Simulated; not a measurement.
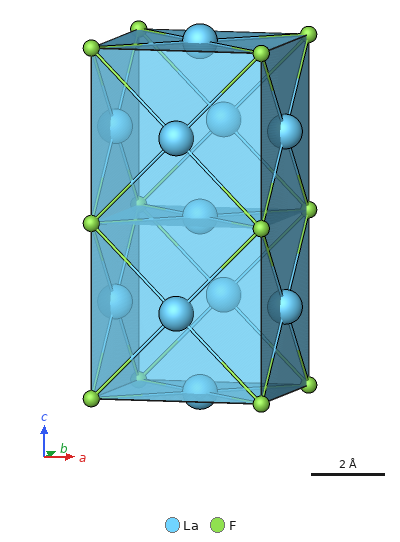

The structure (polyhedral view of the cell of the calculation, seen slightly off an axis; polyhedra are completed across the faces of the cell). An atom can appear more than once, as a periodic image.

Single-point calculation of La₃F

- system: La₃F (Pm-3m, 8 atoms in the cell)
- method: DFT PBE, scalar-relativistic, plane waves, PAW, no spin polarisation

The structure was made by a generator, so it may or may not be a known phase.

### Log
```
Engine: dft, x86_64-unknown-linux-gnu
Pseudopotentials: kind: paw
Pseudopotential: La, paw, valence charge 11, recommended cutoff 420 eV (normal), La.paw
Pseudopotential: F, paw, valence charge 7, recommended cutoff 420 eV (normal), F.paw
Functional definition: PBE
  parameter kappa = 0.804
  parameter beta = 0.06672455060314922
  exchange = pbe_x(kappa = kappa, mu = beta*pi^2/3)
  correlation = pbe_c(beta = beta)
Crystal: 8 atoms, lattice volume = 227.850 Å³
Basis set: ecut = 420 eV, 4445 PW (Γ), exchange–correlation on 72×72×144 points (8 copies of the dense FFT grid, shifted against one another)
Bands: 48, of which v1, the nominal top of the filled ones, is band 40 counted from 1 (39 counted from 0)
Symmetry: 32 space group operations
Space group: Pm-3m (ITA 221), of the structure as read, at distance tolerance 6.1e-5 Å
k-points: 12 of 32
Non-local potential: La, projectors of the file, l = 0: 3, l = 1: 2, l = 2: 2, l = 3: 3
Non-local potential: F, projectors of the file, l = 0: 2, l = 1: 2, l = 2: 1
PAW form: soft (Blöchl's): semilocal exchange-correlation on the pseudo side does not see the compensation charge
PAW one-centre angular grid: La, 590 points (default); XC on 64 Gauss nodes
PAW one-centre angular grid: F, 110 points (default); XC on 64 Gauss nodes
Initial density: superposition of atomic densities (neutral atoms: chi_scale 0, normalization atom), corrected by the library's trained network
Initial wavefunctions: pseudopotential atomic-orbital guess
Functional: x = pbe(κ = 0.804, μ = 0.2195149727645171), c = pbe(β = 0.06672455060314922)
SCF iter   1: F=—  HF=-39115.030874 eV  |F-HF|=—  |Δ(HF+E_count)|=         —  Δρ=3.97e-3  dr2=6.12e-2  ethr=1.77e-3  ⟨swp⟩=4.2  Hψ=2577  notcnv=0
preconditioner: auto → Kerker (q_TF=auto, 2.292 Å⁻¹)  [metal: Δε(μ)=0.123 eV  Ē_g=11.002 eV  σ=0.200 eV  W_gap=0.33  n_scr=46 (ndim 8)  ℏωp=19.7 eV  f_vac=0.000  D(μ)=12.04/eV (n_scr^D=116)]
SCF iter   2: F=—  HF=-39115.031057 eV  |F-HF|=—  |Δ(HF+E_count)|=   1.83e-4  Δρ=2.51e-3  dr2=2.59e-2  ethr=7.66e-5  ⟨swp⟩=1.9  Hψ=775  notcnv=0
SCF iter   3: F=—  HF=-39115.033964 eV  |F-HF|=—  |Δ(HF+E_count)|=   2.91e-3  Δρ=2.70e-3  dr2=1.29e-2  ethr=3.24e-5  ⟨swp⟩=2.0  Hψ=983  notcnv=0
SCF iter   4: F=—  HF=-39115.031969 eV  |F-HF|=—  |Δ(HF+E_count)|=   1.99e-3  Δρ=4.00e-4  dr2=3.24e-4  ethr=1.61e-5  ⟨swp⟩=2.0  Hψ=917  notcnv=0
SCF iter   5: F=—  HF=-39115.032088 eV  |F-HF|=—  |Δ(HF+E_count)|=   1.19e-4  Δρ=7.97e-5  dr2=1.04e-5  ethr=4.05e-7  ⟨swp⟩=2.0  Hψ=1056  notcnv=0
SCF iter   6: F=—  HF=-39115.032007 eV  |F-HF|=—  |Δ(HF+E_count)|=   8.07e-5  Δρ=2.30e-5  dr2=1.05e-6  ethr=1.30e-8  ⟨swp⟩=2.1  Hψ=1012  notcnv=0
SCF iter   7: F=-39115.032008 eV  HF=-39115.032008 eV  |F-HF|=4.00e-10  |Δ(HF+E_count)|=   5.95e-7  Δρ=3.55e-6  dr2=3.89e-8  ethr=1.25e-10  ⟨swp⟩=7.5  Hψ=3152  notcnv=0
SCF 1 converged in 7 iterations: F = -39115.032008 eV  dr2 = 3.89e-8
  greatest PAW one-centre occupation: 0.971 electrons in one spin orbital (limit 2), on the La atom at site 1 (counted from 0), in its partial waves of l = 0
SCF converged after 7 iterations
Free energy (F): -39115.032008 eV
Harris-Foulkes:  -39115.032008 eV  (|F-HF|=4.00e-10)
Internal energy: -39114.786068 eV  (E = F + TS)
E sigma→0 (E₀):  -39114.909038 eV
Entropy (-TS):   -0.245939 eV (-30.742 meV/atom)
Fermi energy:    11.196206 eV
--- Per-component energies (eV) ---
  E_band       = -242.069883
  E_kinetic    = 1582.662460
  E_local      = -3041.726324  (includes V_loc(G=0)·N_el)
  E_nonlocal   = 714.764123
  E_hartree    = 1051.852754
  E_xc         = -999.797615
  E_vxc        = -1095.935858  (∫ρ·V_xc dr)
  E_paw        = -32894.660689  (= ΣΔE_a)
  E_vpaw       = -505.540899  (= ΣTr[D̂ρ^β])
  E_aug_tail   = 0.004036  (compensation charges beyond the density's cutoff)
  E_ewald      = -5527.884814
  E_smearing   = -0.245939  (= −TS)
  E_closure    = -0.000000  (closes the sum)
  Σ components = -39115.032008   (vs F -39115.032008, Δ=0.00e0)
--- Forces (eV/Å), atoms counted from 1 ---
  atom   1  La     0.00000000     0.00000000     0.00000000
  atom   2  La     0.00000000     0.00000000     0.00000000
  atom   3  La     0.00000000     0.00000000     0.00000000
  atom   4  La     0.00000000     0.00000000     0.00000000
  atom   5  La     0.00000000     0.00000000     0.00000000
  atom   6  La     0.00000000     0.00000000     0.00000000
  atom   7  F      0.00000000    -0.00000000     0.00000000
  atom   8  F      0.00000000     0.00000000     0.00000000
  max |Σ_I F_I| component: 2.48e-29 eV/Å
--- Stress (GPa, compression-positive) ---
       -0.149247       0.000000       0.000000
       -0.000000      -0.149247       0.000000
        0.000000       0.000000      -0.149011
  P = ⅓ Tr σ = -0.1492 GPa (-1.492 kbar)
--- Band table (eV; the first three rows and the last of 12) ---
  k-point 0: bands = ["-21.7163", "-21.5494", "-21.3781", "-21.2014", "-21.2014", "-21.1989", "-11.6629", "-11.6555", "-6.1290", "-6.1290", "-6.1290", "-5.8068", "-5.8068", "-5.4102", "-5.2220", "-5.2220", "-5.2202", "-5.0779", "-5.0028", "-5.0028", "-5.0028", "-4.5037", "-4.5037", "-4.3030", "-4.3030", "-4.3030", "6.2957", "6.5625", "6.5625", "6.6838", "6.6838", "6.6838", "8.3976", "9.4652", "10.0507", "10.1249", "10.1249", "10.1249", "10.1762", "10.1762", "10.4246", "10.6944", "11.5916", "11.8957", "12.1111", "12.1111", "12.2636", "12.4804"]
  k-point 1: bands = ["-21.6531", "-21.6531", "-21.2695", "-21.2695", "-21.2002", "-21.2002", "-11.6592", "-11.6592", "-5.9972", "-5.9972", "-5.9972", "-5.9972", "-5.9086", "-5.9086", "-5.0765", "-5.0765", "-5.0765", "-5.0765", "-5.0406", "-5.0406", "-4.6248", "-4.6248", "-4.4105", "-4.4105", "-4.4105", "-4.4105", "6.4687", "6.4687", "6.6203", "6.6203", "6.6203", "6.6203", "9.0643", "9.0643", "10.1989", "10.1989", "10.2603", "10.2603", "10.5873", "10.5873", "10.8024", "10.8024", "10.8024", "10.8024", "10.8429", "10.8429", "12.4546", "12.4546"]
  k-point 2: bands = ["-21.6531", "-21.4985", "-21.3760", "-21.2695", "-21.2505", "-21.2001", "-11.6636", "-11.6592", "-5.9972", "-5.9972", "-5.9228", "-5.9086", "-5.8011", "-5.6392", "-5.2562", "-5.2191", "-5.2172", "-5.0765", "-5.0765", "-5.0406", "-4.7223", "-4.6248", "-4.6233", "-4.4149", "-4.4104", "-4.4104", "6.4096", "6.4687", "6.4948", "6.5369", "6.6203", "6.6203", "9.0643", "10.1989", "10.2603", "10.4653", "10.5873", "10.8024", "10.8024", "10.8429", "11.0029", "11.2602", "11.3215", "12.0024", "12.0347", "12.0452", "12.2785", "12.3176"]
  k-point 11: bands = ["-21.3728", "-21.3728", "-21.3719", "-21.3719", "-21.3719", "-21.3719", "-11.6606", "-11.6606", "-6.4572", "-6.4572", "-6.0232", "-6.0232", "-5.8061", "-5.8061", "-5.8061", "-5.8061", "-4.6636", "-4.6636", "-4.6348", "-4.6348", "-4.6348", "-4.6348", "-4.3770", "-4.3770", "-4.3114", "-4.3114", "6.5348", "6.5348", "6.5836", "6.5836", "6.5836", "6.5836", "10.5660", "10.5660", "10.5660", "10.5660", "10.7182", "10.7182", "10.7207", "10.7207", "12.0028", "12.0028", "12.0028", "12.0028", "12.2210", "12.2210", "12.5862", "12.5862"]
```

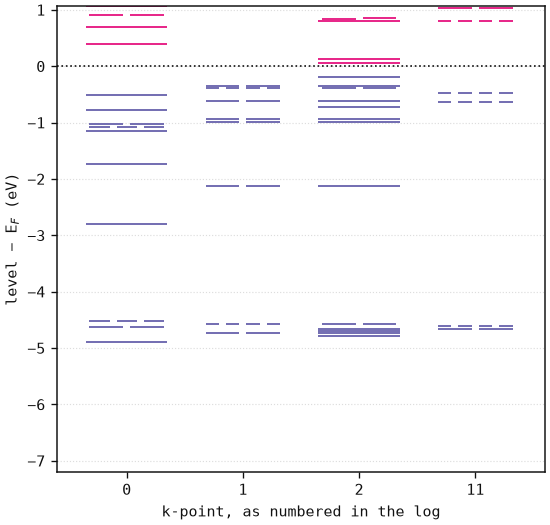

Kohn–Sham levels near the Fermi level (dotted) at the few k-points that the log prints; levels within 0.02 eV of each other stand side by side. The system is metallic on the full mesh.

This output came from the following input.

### Input
```yaml
crystal:
  lattice:
    - [4.8477441131, 0.0, 0.0]
    - [0.0, 4.8477441131, 0.0]
    - [0.0, 0.0, 9.6954882262]
  atoms:
    - { symbol: La, position: [0.0, 0.5, 0.25] }
    - { symbol: La, position: [0.0, 0.5, 0.75] }
    - { symbol: La, position: [0.5, 0.0, 0.25] }
    - { symbol: La, position: [0.5, 0.0, 0.75] }
    - { symbol: La, position: [0.5, 0.5, 0.0] }
    - { symbol: La, position: [0.5, 0.5, 0.5] }
    - { symbol: F, position: [0.0, 0.0, 0.0] }
    - { symbol: F, position: [0.0, 0.0, 0.5] }
basis:
  ecutwfc: 420
kpoints:
  mp_grid: { grid: [4, 4, 2] }
hamiltonian:
  xc: pbe
scf:
  occupations: { method: gaussian, width: 0.2 }
  lower_state_search: "off"
output:
  forces: true
  stress: true
  eigenvalues: true
```

Launched with:
```bash
dft run input.yaml --threads 1 --pin off --max-ram 2560MiB --backend cpu --events-out ev --progress --plain --runs-dir out
```

### Results in brief

- outcome: converged
- space group (tolerance 0.01 Å): Pm-3m (221)
- electrons treated: 80
- free energy: −39115.0320 eV
- Fermi energy: 11.196 eV
- gap on the k-point mesh: none (metallic)
- pressure: −0.15 GPa
- largest force (length of the vector): under 0.001 eV/Å
- hardware: 1 thread of AMD EPYC (Zen 3), 189 GiB of memory available, shared host
- wall time: 29 s
- peak memory: 0.53 GiB
